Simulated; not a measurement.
# Field-gradient calculation of TaN

The run: field-gradient calculation of TaN (P6₃mc, 4 atoms in the cell). Method and program: DFT, PBE, PAW with the program's default frozen-core files, scalar-relativistic, no spin polarisation.

The structure derives from an entry of the Crystallography Open Database. It belongs to a series of runs on one base structure; here: zz strain of +1 %, PAW files. Figures and captions count atoms from 1; the log counts them from 0 in places.

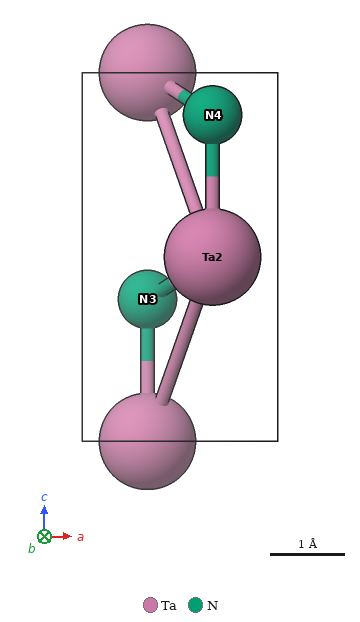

**Figure 1.** The structure as given in the input (ball-and-stick view of the cell of the calculation, along the b axis; atoms are numbered from 1 in the order of the input).

Results in brief:

| quantity | value |
| --- | --- |
| outcome | converged |
| space group (tolerance 0.01 Å) | P6₃mc (186) |
| electrons treated | 36 |
| free energy | −20630.2621 eV |
| Fermi energy | 22.542 eV |
| pressure | 130.72 GPa |
| field gradient V_zz (10²¹ V/m²) | Ta 14.03, Ta 14.03, N 1.01, N 1.01 |
| largest force (length of the vector) | 2.811 eV/Å |
| hardware | 1 thread of Arm Neoverse V1, 24 GiB of memory available, shared host |
| wall time | 6.2 s |
| peak memory | 0.38 GiB |

Remarks:

Warnings of the run: the field gradients leave out spin–orbit coupling. Spin–orbit coupling is left out, which matters for Ta. The cell is under a pressure of 131 GPa at this level, so it is not at its equilibrium volume.

Input file:
```yaml
crystal:
  lattice:
    - [3.0500010905, 0.0, 0.0]
    - [-1.5250005453, 2.641378426, 0.0]
    - [0.0, 0.0, 4.9894]
  atoms:
    - { symbol: Ta, position: [0.3333333333, 0.6666666667, 0.0] }
    - { symbol: Ta, position: [0.6666666667, 0.3333333333, 0.5] }
    - { symbol: "N", position: [0.3333333333, 0.6666666667, 0.385] }
    - { symbol: "N", position: [0.6666666667, 0.3333333333, 0.885] }
kpoints:
  mp_grid: { grid: [9, 9, 5] }
scf:
  occupations: { method: fermi_dirac, width: 0.01 }
hamiltonian:
  xc: pbe
  pseudopotentials: { kind: paw }
output:
  forces: true
  stress: true
  eigenvalues: true
  efg: { contact_densities: true }
  write_density: true
  write_potential: true
  elf: true
  volumetric_format: npy
```

Command:
```bash
dft run input.yaml --threads 1 --pin off --max-ram 4096MiB --backend cpu --events-out ev --progress --plain --runs-dir out
```

Output:
```
Ta: output.efg is read without spin–orbit coupling, which moves field gradients at and beside such atoms by some per cent and up to a factor of two; PAW files take it under magnetization.noncollinear and magnetization.spin_orbit
Engine: dft, aarch64-unknown-linux-gnu
Pseudopotentials: kind: paw
Pseudopotential: Ta, paw, valence charge 13, recommended cutoff 420 eV (normal), Ta.paw
Pseudopotential: N, paw, valence charge 5, recommended cutoff 420 eV (normal), N.paw
Functional definition: PBE
  parameter kappa = 0.804
  parameter beta = 0.06672455060314922
  exchange = pbe_x(kappa = kappa, mu = beta*pi^2/3)
  correlation = pbe_c(beta = beta)
Crystal: 4 atoms, lattice volume = 40.196 Å³
Basis set: ecut = 420 eV, 785 PW (Γ), exchange–correlation on 48×48×72 points (8 copies of the dense FFT grid, shifted against one another)
Bands: 22, of which v1, the nominal top of the filled ones, is band 18 counted from 1 (17 counted from 0)
Symmetry: 12 space group operations
Space group: P63mc (ITA 186), of the structure as read, at distance tolerance 3.4e-5 Å
k-points: 36 of 405 (time reversal used)
Non-local potential: Ta, projectors of the file, l = 0: 3, l = 1: 2, l = 2: 2, l = 3: 1
Non-local potential: N, projectors of the file, l = 0: 2, l = 1: 2, l = 2: 1
PAW form: soft (Blöchl's): semilocal exchange-correlation on the pseudo side does not see the compensation charge
PAW one-centre angular grid: Ta, 590 points (default); XC on 64 Gauss nodes
PAW one-centre angular grid: N, 110 points (default); XC on 64 Gauss nodes
Initial density: superposition of atomic densities (neutral atoms: chi_scale 0, normalization atom), corrected by the library's trained network
Initial wavefunctions: pseudopotential atomic-orbital guess
Functional: x = pbe(κ = 0.804, μ = 0.2195149727645171), c = pbe(β = 0.06672455060314922)
SCF iter   1: F=—  HF=-20630.316794 eV  |F-HF|=—  |Δ(HF+E_count)|=         —  Δρ=2.39e-2  dr2=2.17e-1  ethr=1.77e-3  ⟨swp⟩=5.9  Hψ=3774  notcnv=0
preconditioner: auto → Kerker (q_TF=auto, 2.679 Å⁻¹)  [metal: Δε(μ)=0.012 eV  Ē_g=10.125 eV  σ=0.010 eV  W_gap=0.29  n_scr=10 (ndim 8)  ℏωp=26.2 eV  f_vac=0.000  D(μ)=3.37/eV (n_scr^D=36)]
SCF iter   2: F=—  HF=-20630.263743 eV  |F-HF|=—  |Δ(HF+E_count)|=   5.31e-2  Δρ=6.25e-3  dr2=1.18e-2  ethr=6.04e-4  ⟨swp⟩=2.1  Hψ=1372  notcnv=0  defer=3
preconditioner: auto → none  [insulator: Δε(μ)=0.044 eV  Ē_g=10.229 eV  σ=0.010 eV  W_gap=0.54  n_scr=10 (ndim 8)  ℏωp=26.2 eV  f_vac=0.000  D(μ)=3.04/eV (n_scr^D=34)  ε∞_Penn≈7.6]
SCF iter   3: F=—  HF=-20630.261947 eV  |F-HF|=—  |Δ(HF+E_count)|=   1.80e-3  Δρ=2.13e-3  dr2=8.67e-4  ethr=3.29e-5  ⟨swp⟩=2.0  Hψ=1219  notcnv=0  defer=3
SCF iter   4: F=—  HF=-20630.262121 eV  |F-HF|=—  |Δ(HF+E_count)|=   1.74e-4  Δρ=2.60e-4  dr2=1.89e-5  ethr=2.41e-6  ⟨swp⟩=2.6  Hψ=1218  notcnv=0  defer=3
SCF iter   5: F=—  HF=-20630.262133 eV  |F-HF|=—  |Δ(HF+E_count)|=   1.19e-5  Δρ=5.37e-5  dr2=4.43e-7  ethr=5.26e-8  ⟨swp⟩=2.0  Hψ=1367  notcnv=0  defer=3
SCF iter   6: F=-20630.262133 eV  HF=-20630.262133 eV  |F-HF|=1.68e-8  |Δ(HF+E_count)|=   1.50e-7  Δρ=8.67e-6  dr2=2.35e-8  ethr=2.78e-10  ⟨swp⟩=10.3  Hψ=5786  notcnv=0
SCF 1 converged in 6 iterations: F = -20630.262133 eV  dr2 = 2.35e-8
  greatest PAW one-centre occupation: 1.000 electrons in one spin orbital (limit 2), on the Ta atom at site 1 (counted from 0), in its partial waves of l = 0
```

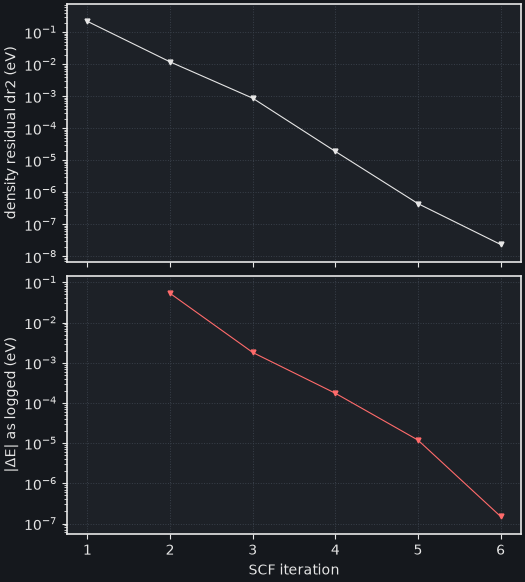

**Figure 2.** Convergence of the self-consistent field: density residual dr2 and size of the energy change against the SCF iteration. The residual falls at every step.

```
SCF converged after 6 iterations
Free energy (F): -20630.262133 eV
Harris-Foulkes:  -20630.262133 eV  (|F-HF|=1.68e-8)
Internal energy: -20630.261147 eV  (E = F + TS)
E sigma→0 (E₀):  -20630.261640 eV
Entropy (-TS):   -0.000986 eV (-0.247 meV/atom)
Fermi energy:    22.541602 eV
--- Per-component energies (eV) ---
  E_band       = -54.601435
  E_kinetic    = 1042.147237
  E_local      = -1359.531648  (includes V_loc(G=0)·N_el)
  E_nonlocal   = 133.672186
  E_hartree    = 490.676416
  E_xc         = -568.916102
  E_vxc        = -576.494291  (∫ρ·V_xc dr)
  E_paw        = -17057.238740  (= ΣΔE_a)
  E_vpaw       = -275.746721  (= ΣTr[D̂ρ^β])
  E_aug_tail   = 0.000622  (compensation charges beyond the density's cutoff)
  E_ewald      = -3311.071116
  E_smearing   = -0.000986  (= −TS)
  E_closure    = 0.000000  (closes the sum)
  Σ components = -20630.262133   (vs F -20630.262133, Δ=0.00e0)
--- Forces (eV/Å), atoms counted from 1 ---
  atom   1  Ta    -0.00000000    -0.00000000     2.81121242
  atom   2  Ta     0.00000000     0.00000000     2.81121242
  atom   3  N     -0.00000000    -0.00000000    -2.81122410
  atom   4  N      0.00000000     0.00000000    -2.81122410
  max |Σ_I F_I| component: 2.34e-5 eV/Å
--- Stress (GPa, compression-positive) ---
      140.366060       0.000000       0.000000
        0.000000     140.366060      -0.000000
        0.000000      -0.000000     111.416754
  P = ⅓ Tr σ = 130.7163 GPa (1307.163 kbar)
--- PAW observables at the nuclei: V_zz in 10²¹ V/m², potentials from the cell's mean, atoms counted from 1 ---
  atom   1  Ta V_zz =   +14.025429   η = 0.0000   by run symmetry: allowed
            electrostatic potential = -14505.034238 V   contact ρ = 8154528.264809 e/Å³
  atom   2  Ta V_zz =   +14.025429   η = 0.0000   by run symmetry: allowed
            electrostatic potential = -14505.034238 V   contact ρ = 8154528.264809 e/Å³
  atom   3  N  V_zz =    +1.007963   η = 0.0000   by run symmetry: allowed
            electrostatic potential = -532.211280 V   contact ρ = 1415.122290 e/Å³
  atom   4  N  V_zz =    +1.007963   η = 0.0000   by run symmetry: allowed
            electrostatic potential = -532.211280 V   contact ρ = 1415.122290 e/Å³
--- Band table (eV; the first three rows and the last of 36) ---
  k-point 0: bands = ["-45.8324", "-45.7445", "-13.5479", "-12.5062", "-12.5062", "-12.3306", "-12.3306", "-12.2619", "3.2755", "4.8355", "13.7280", "13.7280", "14.0075", "14.6424", "14.6424", "14.8577", "21.7586", "21.7586", "22.0848", "24.6512", "25.1487", "25.1487"]
  k-point 1: bands = ["-45.8241", "-45.7529", "-13.4368", "-12.4897", "-12.4897", "-12.3986", "-12.3476", "-12.3476", "3.5034", "4.7756", "13.7602", "13.7859", "13.7859", "14.3948", "14.5212", "14.5212", "22.1169", "22.1169", "22.6214", "25.0240", "25.0501", "25.0501"]
  k-point 2: bands = ["-45.8022", "-45.7750", "-13.1358", "-12.7406", "-12.4461", "-12.4461", "-12.3918", "-12.3918", "4.0330", "4.5261", "13.4468", "13.6611", "13.9646", "13.9646", "14.2427", "14.2427", "23.0854", "23.0854", "23.7460", "24.3011", "24.3011", "24.7764"]
  k-point 35: bands = ["-45.7195", "-45.7195", "-13.4997", "-13.4997", "-13.0728", "-12.9669", "-12.5510", "-12.5510", "5.8603", "5.8603", "13.8860", "13.8860", "14.4507", "15.2925", "16.3760", "16.3760", "20.2693", "20.7457", "23.7811", "23.7811", "25.2136", "25.6833"]
```

File rho_z.tsv:
```
# z_ang	rho[e/angstrom^3]
# format = dft-planar-average/11
# lattice	3.050001091	0.000000000	0.000000000
# lattice	-1.525000545	2.641378426	0.000000000
# lattice	0.000000000	0.000000000	4.989400000
# sites	4
# site	73	-0.000000000	1.760918951	0.000000000
# site	73	1.525000545	0.880459475	2.494700000
# site	7	-0.000000000	1.760918951	1.920919000
# site	7	1.525000545	0.880459475	4.415619000
0.000000	1.419610e0
0.138594	1.306511e0
0.277189	1.154200e0
0.415783	9.434399e-1
0.554378	7.009455e-1
0.692972	4.877573e-1
0.831567	3.511484e-1
0.970161	2.993461e-1
1.108756	3.113499e-1
1.247350	3.684109e-1
1.385944	4.710101e-1
1.524539	6.223508e-1
1.663133	8.193767e-1
1.801728	1.050326e0
1.940322	1.286620e0
2.078917	1.471297e0
2.217511	1.546315e0
2.356106	1.511138e0
2.494700	1.419610e0
2.633294	1.306511e0
2.771889	1.154200e0
2.910483	9.434399e-1
3.049078	7.009455e-1
3.187672	4.877573e-1
3.326267	3.511484e-1
3.464861	2.993461e-1
3.603456	3.113499e-1
3.742050	3.684109e-1
3.880644	4.710101e-1
4.019239	6.223508e-1
4.157833	8.193767e-1
4.296428	1.050326e0
4.435022	1.286620e0
4.573617	1.471297e0
4.712211	1.546315e0
4.850806	1.511138e0
```

File v_z.tsv:
```
# z_ang	v_es[eV]	v_tot[eV]
# format = dft-planar-average/11
# xc	pbe
# density_cutoff_ev	1680
# datasets	Ta=:simpson_from_first_knot:soft	N=:simpson_from_first_knot:soft
# lattice	3.050001091	0.000000000	0.000000000
# lattice	-1.525000545	2.641378426	0.000000000
# lattice	0.000000000	0.000000000	4.989400000
# sites	4
# site	73	-0.000000000	1.760918951	0.000000000
# site	73	1.525000545	0.880459475	2.494700000
# site	7	-0.000000000	1.760918951	1.920919000
# site	7	1.525000545	0.880459475	4.415619000
0.000000	-8.716381e-2	-1.664027e1
0.138594	1.952103e0	-1.392450e1
0.277189	4.418969e0	-1.053122e1
0.415783	7.380744e0	-6.434625e0
0.554378	1.056344e1	-2.003212e0
0.692972	1.355580e1	2.160285e0
0.831567	1.613020e1	5.538091e0
0.970161	1.805596e1	7.635462e0
1.108756	1.906777e1	8.553853e0
1.247350	1.872188e1	7.878557e0
1.385944	1.673046e1	5.235284e0
1.524539	1.334372e1	1.005828e0
1.663133	9.241390e0	-4.119409e0
1.801728	5.238809e0	-9.217782e0
1.940322	1.883353e0	-1.363539e1
2.078917	-4.844249e-1	-1.682708e1
2.217511	-1.604800e0	-1.842808e1
2.356106	-1.409182e0	-1.829470e1
2.494700	-8.716381e-2	-1.664027e1
2.633294	1.952103e0	-1.392450e1
2.771889	4.418969e0	-1.053122e1
2.910483	7.380744e0	-6.434625e0
3.049078	1.056344e1	-2.003212e0
3.187672	1.355580e1	2.160285e0
3.326267	1.613020e1	5.538091e0
3.464861	1.805596e1	7.635462e0
3.603456	1.906777e1	8.553853e0
3.742050	1.872188e1	7.878557e0
3.880644	1.673046e1	5.235284e0
4.019239	1.334372e1	1.005828e0
4.157833	9.241390e0	-4.119409e0
4.296428	5.238809e0	-9.217782e0
4.435022	1.883353e0	-1.363539e1
4.573617	-4.844249e-1	-1.682708e1
4.712211	-1.604800e0	-1.842808e1
4.850806	-1.409182e0	-1.829470e1
```

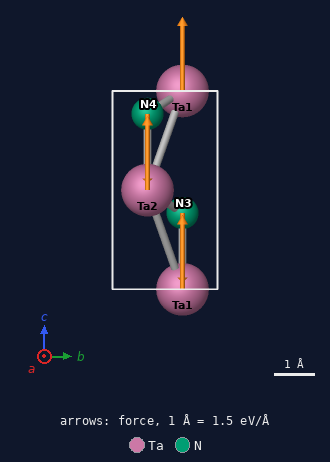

**Figure 3.** Forces on the atoms as orange arrows (ball-and-stick view of the cell of the calculation, along the a axis; atoms are numbered from 1 in the order of the input). The largest act on N3, N4 (2.81 eV/Å); Ta1, Ta2 (2.81 eV/Å). The geometry is not a stationary point of this energy.

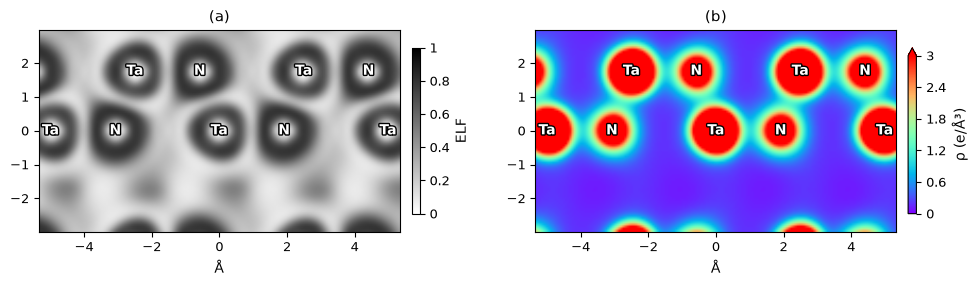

**Figure 4.** (a) electron localisation function; (b) valence electron density on the (110) plane of the conventional cell. Atoms in the plane: Ta and N. Ta–N (1.85 Å): ρ is about 1.3 e/Å³ halfway; the ELF peaks at about 0.80 in the valence shell of N, 0.6 Å from its nucleus, and drops to about 0.30 between the two atoms. Ta–Ta (3.05 Å): the density is about 0.39 e/Å³ at the midpoint; the ELF is about 0.40 at the midpoint. Ta–N (1.92 Å): ρ at the midpoint is about 1.1 e/Å³; the ELF peaks at about 0.80 in the valence shell of N, 0.6 Å from its nucleus, and drops to about 0.30 between the two atoms. Away from the nuclei the density in this plane falls to 0.1 e/Å³ at its lowest. The strong features right at Ta lie inside the PAW spheres (semicore, d or f shells) and say nothing about bonding. In a PAW calculation such maps are meaningful between the atoms, not at the nuclei.

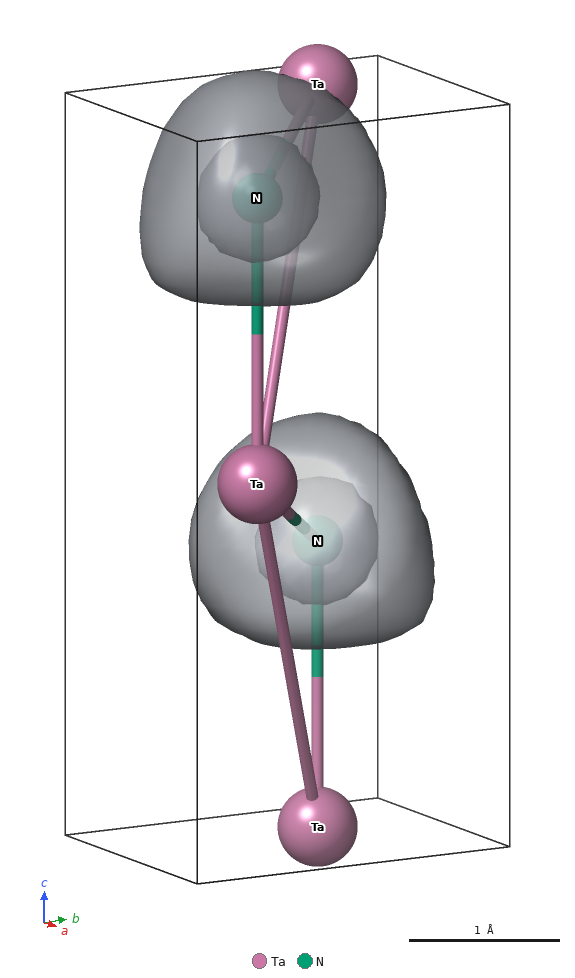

**Figure 5.** Isosurface of the electron localisation function at 0.65 (grey), seen slightly off an axis. Only the valence region is drawn (cores and ρ < 0.01 e/Å³ removed). Sticks mark near contacts. The outline is the cell set on symmetry axes. Profiles from the grid: Ta–N (1.85 Å): the ELF peaks at about 0.80 in the valence shell of N, 0.6 Å from its nucleus, and drops to about 0.30 between the two atoms. Ta–Ta (3.05 Å): the ELF is about 0.45 at the midpoint.
